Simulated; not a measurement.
**Single-point calculation, with input and output: NaTiO$_{2}$**

The run: single-point calculation of NaTiO$_{2}$ (R-3m, 4 atoms in the cell). Method and program: DFT, LDA, PAW with the program's default frozen-core files, scalar-relativistic, spin-polarised.

The structure derives from a Materials Project entry. Its volume is 0.72 times that of the source entry. It belongs to a series of runs on one base structure; here: volume scaled by 0.72, start moments a quarter as large, PAW files. Figures and captions count atoms from 1; the log counts them from 0 in places.

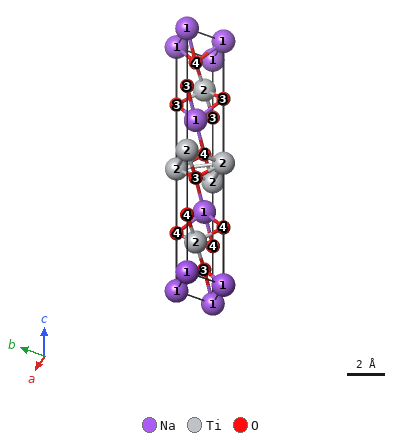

**Figure 1.** The structure (ball-and-stick view of the cell 3 times as large as that of the calculation, set on its symmetry axes, seen at an oblique angle; atoms are numbered from 1 in the order of the input).

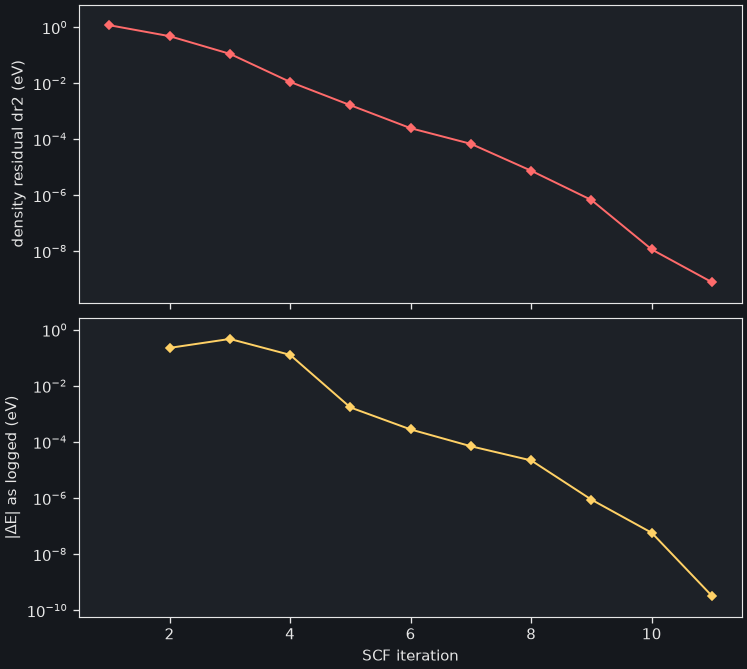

**Figure 2.** Convergence of the self-consistent field: density residual dr2 and size of the energy change against the SCF iteration. The residual falls at every step.

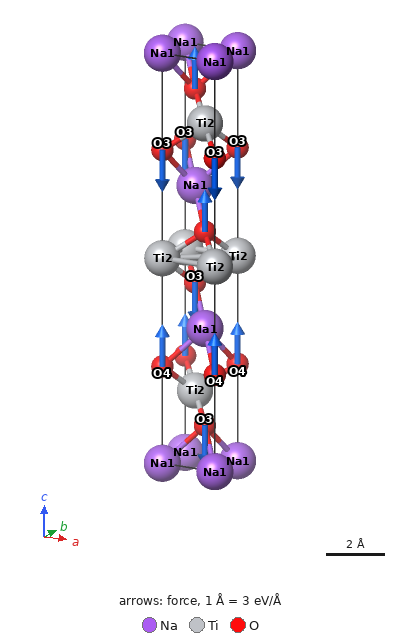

**Figure 3.** Forces on the atoms as blue arrows (ball-and-stick view of the cell 3 times as large as that of the calculation, set on its symmetry axes, seen slightly off an axis; atoms are numbered from 1 in the order of the input). The largest act on O3, O4 (4.49 eV/Å). The geometry is not a stationary point of this energy.

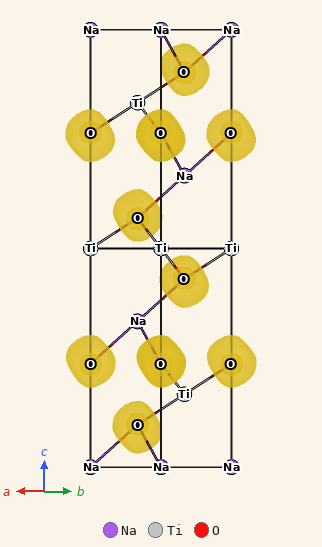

**Figure 4.** Isosurface of the ELF at 0.7 (yellow), seen along [110]. Only the valence region is drawn (cores and ρ < 0.01 e/Å³ removed). Sticks mark near contacts. The outline is the cell set on symmetry axes. Values along the shortest contacts: Ti–O (1.86 Å): the ELF is about 0.20 at the midpoint; a polar contact without a shared pair, in a metal. Na–O (2.10 Å): the ELF is about 0.10 at the midpoint (no shared pair; the contact is polar). The fields are those of the smooth PAW valence density.

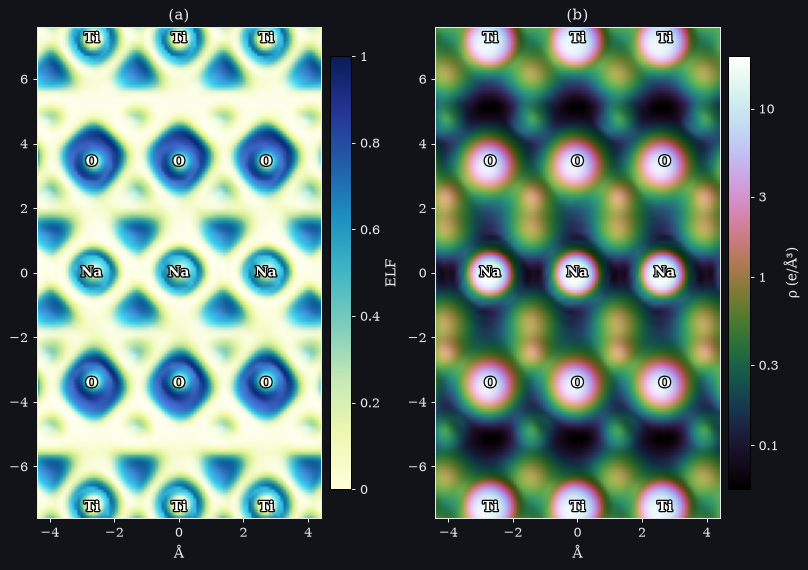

**Figure 5.** (a) ELF; (b) valence pseudo-density on the (100) plane of the conventional cell. The section cuts through Na, Ti and O sites. Ti–Ti (2.70 Å): ρ at the midpoint is about 0.3 e/Å³; the ELF is about 0.10 at the midpoint (no localised pair between them). Away from the nuclei the density in this plane falls to 0.05 e/Å³ at its lowest. The strong features right at Na and Ti lie inside the PAW spheres (semicore, d or f shells) and say nothing about bonding.

The input that produced these results follows, with the program's output.

## Input file
```yaml
crystal:
  lattice:
    - [1.350329215, 0.7796129358, 4.839061617]
    - [-1.350329215, 0.7796129358, 4.839061617]
    - [0.0, -1.5592258716, 4.839061617]
  atoms:
    - { symbol: Na, position: [0.0, 0.0, 0.0] }
    - { symbol: Ti, position: [0.5, 0.5, 0.5], spin: 0.25 }
    - { symbol: O, position: [0.76380361, 0.76380361, 0.76380361] }
    - { symbol: O, position: [0.23619639, 0.23619639, 0.23619639] }
magnetization:
  spin_polarized: true
kpoints:
  mp_grid: { grid: [10, 10, 10] }
scf:
  occupations: { method: fermi_dirac, width: 0.03 }
hamiltonian:
  xc: lda
  pseudopotentials: { kind: paw }
output:
  forces: true
  stress: true
  eigenvalues: true
  write_density: true
  write_potential: true
  elf: true
  volumetric_format: npy
```

Run as:
```bash
dft run input.yaml --threads 2 --pin off --max-ram 6144MiB --backend cpu --events-out ev --progress --plain --runs-dir out
```

## The program's output
```
basis.fft_grid_basis auto: the FFT boxes are laid along the combinations [[1, -1, 0], [0, 1, 0], [0, -1, 1]] of the cell's own vectors, 2.701, 5.084 and 2.701 Å long. The dense box has 20×36×20 points. Along the cell's own vectors, as sized, it would have 36×36×36, 3.24 times as many. Of the 12 symmetry operations that the crystal satisfies within crystal.symmetry.tolerance (time reversal apart; of a slab, those that keep its plane) the dense box along the cell's own vectors carries 12, and the one as laid loses 8 of those. basis.fft_grid_basis: typed keeps the cell's own vectors: state it where this run's energies or levels are differenced outside the engine with another run's, or held beside a run that keeps those vectors. Those combinations have planes normal to reciprocal vector 3, as the cell's own vectors have. Each planar average written beside output.write_density, output.write_potential has a row for each plane of the box: 20. The volumetric files lie along those combinations, not along the cell's own vectors: a cube or XSF file states them, and fields.json those of NumPy files.
Engine: dft, x86_64-unknown-linux-gnu
Pseudopotentials: kind: paw
Pseudopotential: Na, paw, valence charge 9, recommended cutoff 420 eV (normal), Na.paw
Pseudopotential: Ti, paw, valence charge 12, recommended cutoff 420 eV (normal), Ti.paw
Pseudopotential: O, paw, valence charge 6, recommended cutoff 420 eV (normal), O.paw
Functional definition: SPW92
  exchange = slater_x
  correlation = pw_c
Crystal: 4 atoms, lattice volume = 30.565 Å³
Basis set: ecut = 420 eV, 611 PW (Γ), FFT grids on a1−a2, a2, −a2+a3
Bands: 21, of which v1, the nominal top of the filled ones, is band 17 counted from 1 (16 counted from 0)
Symmetry: 12 space group operations
Space group: R-3m (ITA 166), of the structure as read, at distance tolerance 3.1e-5 Å
Magnetic group: BNS 166.97 (UNI 1327), of the structure as read, at distance tolerance 3.1e-5 Å
k-points: 116 of 1000
Non-local potential: Na, projectors of the file, l = 0: 3, l = 1: 2, l = 2: 1
Non-local potential: Ti, projectors of the file, l = 0: 3, l = 1: 2, l = 2: 3, l = 3: 1
Non-local potential: O, projectors of the file, l = 0: 2, l = 1: 2, l = 2: 1
PAW form: soft (Blöchl's): semilocal exchange-correlation on the pseudo side does not see the compensation charge
PAW frozen core: Na, regenerated for the run's functional, and the local potential with it (the file was generated under x = pbe(κ = 0.804, μ = 0.2195149727645171), c = pbe(β = 0.06672455060314922))
PAW frozen core: Ti, regenerated for the run's functional, and the local potential with it (the file was generated under x = pbe(κ = 0.804, μ = 0.2195149727645171), c = pbe(β = 0.06672455060314922))
PAW frozen core: O, regenerated for the run's functional, and the local potential with it (the file was generated under x = pbe(κ = 0.804, μ = 0.2195149727645171), c = pbe(β = 0.06672455060314922))
PAW one-centre angular grid: Na, 110 points (default); XC on 64 Gauss nodes
PAW one-centre angular grid: Ti, 590 points (default); XC on 64 Gauss nodes
PAW one-centre angular grid: O, 110 points (default); XC on 64 Gauss nodes
Initial density: superposition of atomic densities (chi_scale 0.1, normalization cell, long waves kept (reshape's long-wave potential 0.06 eV rms))
Starting moments: Σ|m| = 0.25 μB on 1 of 4 sites
Initial wavefunctions: pseudopotential atomic-orbital guess
Functional: x = slater, c = lda
SCF iter   1: F=—  HF=-5030.310054 eV  |F-HF|=—  |Δ(HF+E_count)|=         —  Δρ=3.95e-2 (↑3.95e-2 ↓3.87e-2)  dr2=1.19e0  dr2_m=2.82e-2  M=0.007 μB ∫|m|=0.013 μB  β_m=0.30  ethr=3.10e-3  ⟨swp⟩=5.9  Hψ=19622  notcnv=0
Mixer restart at iter 1: flushing history
preconditioner: auto → Kerker (q_TF=auto, 2.763 Å⁻¹)  [metal: Δε(μ)=0.030 eV  Ē_g=18.728 eV  σ=0.030 eV  W_gap=0.24  n_scr=10 (ndim 8)  ℏωp=32.2 eV  f_vac=0.000  D(μ)=1.32/eV (n_scr^D=10)]
spin=Collinear: Kerker preconditioning applied to the charge; magnetization (m = ρ↑ − ρ↓) channel mixes plain (no charge-response kernel on spin).
SCF iter   2: F=—  HF=-5030.082705 eV  |F-HF|=—  |Δ(HF+E_count)|=   2.27e-1  Δρ=2.65e-2 (↑2.54e-2 ↓2.65e-2)  dr2=4.83e-1  dr2_m=1.36e-2  M=0.009 μB ∫|m|=0.013 μB  β_m=0.52  ethr=3.10e-3  ⟨swp⟩=2.0  Hψ=7196  notcnv=0  defer=7
SCF iter   3: F=—  HF=-5030.555649 eV  |F-HF|=—  |Δ(HF+E_count)|=   4.73e-1  Δρ=1.16e-2 (↑9.74e-3 ↓1.16e-2)  dr2=1.13e-1  dr2_m=9.10e-4  M=0.006 μB ∫|m|=0.008 μB  β_m=0.76  ethr=1.46e-3  ⟨swp⟩=2.0  Hψ=9501  notcnv=0  defer=7
SCF iter   4: F=—  HF=-5030.683311 eV  |F-HF|=—  |Δ(HF+E_count)|=   1.28e-1  Δρ=2.42e-3 (↑2.39e-3 ↓2.42e-3)  dr2=1.12e-2  dr2_m=3.59e-6  M=0.001 μB ∫|m|=0.001 μB  β_m=0.88  ethr=3.43e-4  ⟨swp⟩=2.6  Hψ=9574  notcnv=0  defer=7
SCF iter   5: F=—  HF=-5030.681603 eV  |F-HF|=—  |Δ(HF+E_count)|=   1.71e-3  Δρ=8.21e-4 (↑8.21e-4 ↓8.19e-4)  dr2=1.65e-3  dr2_m=2.87e-7  M=0.000 μB ∫|m|=0.000 μB  β_m=0.94  ethr=3.40e-5  ⟨swp⟩=2.5  Hψ=8629  notcnv=0  defer=7
SCF iter   6: F=—  HF=-5030.681322 eV  |F-HF|=—  |Δ(HF+E_count)|=   2.81e-4  Δρ=3.15e-4 (↑3.13e-4 ↓3.15e-4)  dr2=2.49e-4  dr2_m=3.75e-8  M=0.000 μB ∫|m|=0.000 μB  β_m=0.95  ethr=4.99e-6  ⟨swp⟩=2.0  Hψ=6469  notcnv=0  defer=7
SCF iter   7: F=—  HF=-5030.681251 eV  |F-HF|=—  |Δ(HF+E_count)|=   7.07e-5  Δρ=1.40e-4 (↑1.39e-4 ↓1.40e-4)  dr2=6.87e-5  dr2_m=5.20e-10  M=0.000 μB ∫|m|=0.000 μB  β_m=0.97  ethr=7.56e-7  ⟨swp⟩=2.1  Hψ=7700  notcnv=0  defer=7
SCF iter   8: F=—  HF=-5030.681229 eV  |F-HF|=—  |Δ(HF+E_count)|=   2.21e-5  Δρ=7.02e-5 (↑7.00e-5 ↓7.02e-5)  dr2=7.52e-6  dr2_m=4.64e-11  M=0.000 μB ∫|m|=0.000 μB  β_m=0.99  ethr=2.08e-7  ⟨swp⟩=2.0  Hψ=7490  notcnv=0  defer=7
SCF iter   9: F=—  HF=-5030.681228 eV  |F-HF|=—  |Δ(HF+E_count)|=   8.82e-7  Δρ=2.68e-5 (↑2.62e-5 ↓2.68e-5)  dr2=6.77e-7  dr2_m=7.02e-11  M=-0.000 μB ∫|m|=0.000 μB  β_m=0.92  ethr=2.28e-8  ⟨swp⟩=2.1  Hψ=8101  notcnv=0  defer=7
SCF iter  10: F=—  HF=-5030.681228 eV  |F-HF|=—  |Δ(HF+E_count)|=   5.81e-8  Δρ=3.64e-6 (↑3.64e-6 ↓3.53e-6)  dr2=1.16e-8  dr2_m=9.89e-12  M=0.000 μB ∫|m|=0.000 μB  β_m=0.96  ethr=2.05e-9  ⟨swp⟩=2.0  Hψ=8276  notcnv=0  defer=7
SCF iter  11: F=-5030.681228 eV  HF=-5030.681228 eV  |F-HF|=3.45e-10  |Δ(HF+E_count)|=  3.25e-10  Δρ=7.53e-7 (↑7.21e-7 ↓7.53e-7)  dr2=7.83e-10  dr2_m=4.52e-13  M=0.000 μB ∫|m|=0.000 μB  ethr=3.51e-11  ⟨swp⟩=5.4  Hψ=25979  notcnv=0
SCF 1 converged in 11 iterations: F = -5030.681228 eV  dr2 = 7.83e-10
  greatest PAW one-centre occupation: 1.002 electrons in one spin orbital (limit 2), on the Na atom at site 0 (counted from 0), in its partial waves of l = 1
the search or the solves at the SCF's close seem to have found levels that the self-consistency loop had missed (the run counts 4). By its estimate they hold under 1e-12 electrons; where the run keeps them, the occupations were computed again with them
WARN: the starting moments were not kept: the SCF closed with an absolute magnetisation of 7.9e-7 μB, where they sum to 0.25 μB in size (1 site). That is at most 0.1 of that sum. Measured as dr2_m measures the in/out step, that magnetisation stands 2.5e-13 eV from none, at or under the dr2_threshold of 1.0e-7 eV: it is no larger than a step whose dr2_m would equal this threshold. The system may hold no moment; this SCF shows only that its start led to no more than that. To try another start: raise the starting moments (crystal.atoms[].spin, magnetization.per_species, magnetization.initial_magnetization, or on a non-collinear deck that types none of these the spinor_matrix: blocks that start its atoms; where the total moment is fixed, keep their sum and leave initial_magnetization as it is; typed ones take the place of any that the run laid by itself, positive ones on a crystal's lanthanoids without a Hubbard term where scf.initial_density.shell_occupations: [] is typed) or, if the notice of its spin-set hold's release reads "site moments contracting" or "site moments show no strong build", lengthen the hold (scf.mixing.spin_hold: { on: { confirm: 4 } }). Each may lead to a state that holds a moment. A second SCF, from the converged charge density, with the starting moments and any scf.initial_density.shell_occupations laid on it anew, would have followed, and was not run: the deck does not ask for one (magnetization.retry_lost_moments is false, the default). To let it run, set magnetization.retry_lost_moments: true and run the deck again, where that key's refused combinations let it; where memory then withholds it, that run's warning says so.
SCF converged after 11 iterations
Magnetization: 0.0000 μB (16.5000 up, 16.5000 down)
Absolute magnetization: 0.0000 μB (∫|ρ↑−ρ↓|, with the PAW one-centre terms)
Spin contamination: 0.0000 ħ² per cell (⟨S²⟩ above its minimum at these occupations)
Per-site moments (μB) at R_I (Å): [(2.999239104364491e-9, 0.8672043465936371), (4.172474551311853e-7, 0.7661875112455709), (-1.527860378934963e-8, 0.7661875112455712), (-1.5278603790552367e-8, 0.7661875112455709)]
Free energy (F): -5030.681228 eV
Harris-Foulkes:  -5030.681228 eV  (|F-HF|=3.45e-10)
Internal energy: -5030.677184 eV  (E = F + TS)
E sigma→0 (E₀):  -5030.679206 eV
Entropy (-TS):   -0.004044 eV (-1.011 meV/atom)
Fermi energy:    17.218539 eV
--- Per-component energies (eV) ---
  E_band       = -177.162301
  E_kinetic    = 774.964893
  E_local      = -2095.146467  (includes V_loc(G=0)·N_el)
  E_nonlocal   = 230.434981
  E_hartree    = 786.657919
  E_xc         = -290.197243
  E_vxc        = -371.410416  (∫ρ·V_xc dr)
  E_paw        = -1541.631699  (= ΣΔE_a)
  E_vpaw       = -289.326140  (= ΣTr[D̂ρ^β])
  E_aug_tail   = 0.005178  (compensation charges beyond the density's cutoff)
  E_ewald      = -2896.425429
  E_core_change = 0.660683  (= ΣΔE_core)
  E_smearing   = -0.004044  (= −TS)
  E_closure    = 0.000000  (closes the sum)
  Σ components = -5030.681228   (vs F -5030.681228, Δ=0.00e0)
--- Forces (eV/Å), atoms counted from 1 ---
  atom   1  Na     0.00000000     0.00000000     0.00000000
  atom   2  Ti     0.00000000     0.00000000     0.00000000
  atom   3  O     -0.00000000     0.00000000    -4.49477867
  atom   4  O     -0.00000000    -0.00000000     4.49477867
  max |Σ_I F_I| component: 8.88e-16 eV/Å
--- Stress (GPa, compression-positive) ---
       89.258928       0.000000       0.000000
        0.000000      89.258928       0.000000
        0.000000       0.000000      93.566132
  P = ⅓ Tr σ = 90.6947 GPa (906.947 kbar)
--- Band table (eV; the first three rows and the last of 232) ---
  k-point 0 ↑: bands = ["-40.3309", "-35.2180", "-17.3399", "-16.4642", "-16.4642", "-8.0891", "-7.4821", "-7.4821", "-5.1226", "-2.3294", "7.1419", "9.2804", "9.2804", "11.9105", "12.6603", "12.6603", "17.4569", "17.4569", "18.4911", "21.4570", "21.8836"]
  k-point 1 ↑: bands = ["-40.3050", "-35.2092", "-17.2916", "-16.6453", "-16.4953", "-8.0672", "-7.5795", "-7.4951", "-4.8509", "-2.4803", "7.3986", "9.0852", "9.3868", "12.0042", "12.0946", "12.4283", "17.4373", "17.7557", "18.5673", "21.5109", "21.8943"]
  k-point 2 ↑: bands = ["-40.2366", "-35.1860", "-17.1804", "-17.0770", "-16.5759", "-8.0034", "-7.8011", "-7.5290", "-4.2258", "-2.8212", "7.9562", "8.9249", "9.6198", "10.5786", "11.9890", "12.2254", "17.2439", "18.3952", "18.8650", "21.2471", "21.9761"]
  k-point 115 ↓: bands = ["-40.3304", "-35.2196", "-17.3229", "-16.4642", "-16.4642", "-8.3345", "-7.4825", "-7.4825", "-4.3154", "-3.0297", "8.3402", "9.3473", "9.3473", "10.2230", "12.5222", "12.5222", "17.4886", "17.4886", "18.7813", "22.0145", "22.0145"]
```

## File rho_z.tsv
```
# z_ang	rho[e/angstrom^3]	rho_spin[e/angstrom^3]
# format = dft-planar-average/11
# lattice	1.350329215	0.779612936	4.839061617
# lattice	-1.350329215	0.779612936	4.839061617
# lattice	0.000000000	-1.559225872	4.839061617
# sites	4
# site	11	0.000000000	0.000000000	0.000000000
# site	22	0.000000000	0.000000000	7.258592425
# site	8	0.000000000	0.000000000	11.088278196
# site	8	0.000000000	0.000000000	3.428906655
0.000000	1.297191e0	1.225471e-8
0.254203	1.259788e0	1.275096e-8
0.508406	1.158714e0	1.461626e-8
0.762610	1.032455e0	1.916085e-8
1.016813	9.408984e-1	2.832680e-8
1.271016	9.266028e-1	4.286457e-8
1.525219	9.787523e-1	6.093470e-8
1.779422	1.049777e0	7.928532e-8
2.033625	1.102614e0	9.480226e-8
2.287829	1.129626e0	1.049823e-7
2.542032	1.137347e0	1.084733e-7
2.796235	1.129626e0	1.049823e-7
3.050438	1.102614e0	9.480226e-8
3.304641	1.049777e0	7.928532e-8
3.558845	9.787523e-1	6.093470e-8
3.813048	9.266028e-1	4.286457e-8
4.067251	9.408984e-1	2.832680e-8
4.321454	1.032455e0	1.916085e-8
4.575657	1.158714e0	1.461626e-8
4.829860	1.259788e0	1.275096e-8
```

## Results in brief

```csv
quantity,value
outcome,converged
space group (tolerance 0.01 Å),R-3m (166)
electrons treated,33
free energy,−5030.6812 eV
Fermi energy,17.219 eV
net moment of the cell,0.00 μB
integrated absolute moment,0.00 μB
pressure,90.69 GPa
largest force (length of the vector),4.495 eV/Å
hardware,"2 threads of AMD EPYC (Zen 4), 16 GiB of memory available, shared host"
wall time,4.3 s (CPU time 8.3 s)
peak memory,0.52 GiB
```

## Remarks

Warnings of the run: some starting moments were not kept. The cell is under a pressure of 91 GPa at this level, so it is not at its equilibrium volume.
